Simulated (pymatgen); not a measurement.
# Ca₅Pb₃ seen with X-rays and with neutrons

Ca₅Pb₃ in the hexagonal space group P6₃/mcm, a = 9.425 Å and c = 6.928 Å (computed by DFT). Both patterns were computed from this one structure by kinematic theory, for Cr Kα radiation (2.2910 Å) and neutrons of 2.41 Å (nuclear scattering alone). The axis Q = 4π sin θ/λ doesn’t depend on the wavelength, so lines of the same planes stand at the same place.

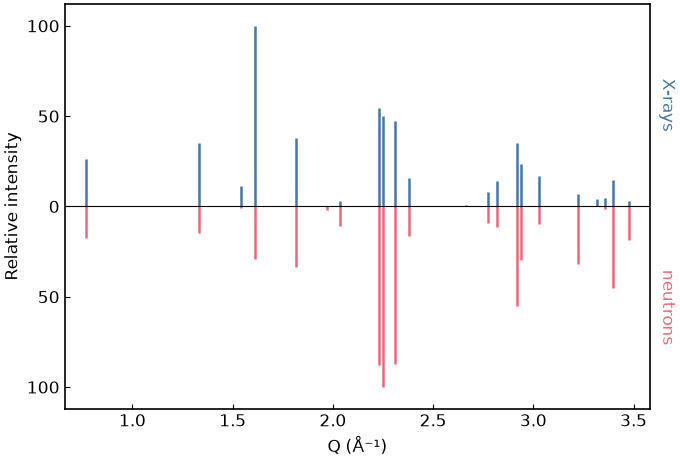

In the range that both cover, (111) (d = 3.897 Å) is the strongest line with X-rays and (112) (d = 2.791 Å) with neutrons. (112) goes from 50 % with X-rays to 100 % with neutrons. (111) goes from 100 % with X-rays to 29 % with neutrons. X-rays scatter from electrons, so Pb with 82 of them outweighs Ca with 20, and the atoms' scattering falls off towards high Q. Neutrons scatter from nuclei, without such a fall-off, and with scattering lengths that have nothing to do with the number of electrons: 9.4 fm for Pb and 4.7 fm for Ca. The X-ray pattern was computed with B factors of 0.8 to 0.9 Å², the neutron pattern with the atoms at rest. Both patterns are scaled to their strongest line in the range shown; lines under about 1 % are missing. The structure is taken as given: this run doesn't tell whether it is the form that the compound takes at room conditions.

What the underlying runs cost (pymatgen, Ca5Pb3), all on 1 thread of Intel Xeon Platinum 8488C (Sapphire Rapids), shared host:

| run | wall time |
| --- | --- |
| X-ray powder pattern | 2.1 s |
| neutron powder pattern | 1.9 s |
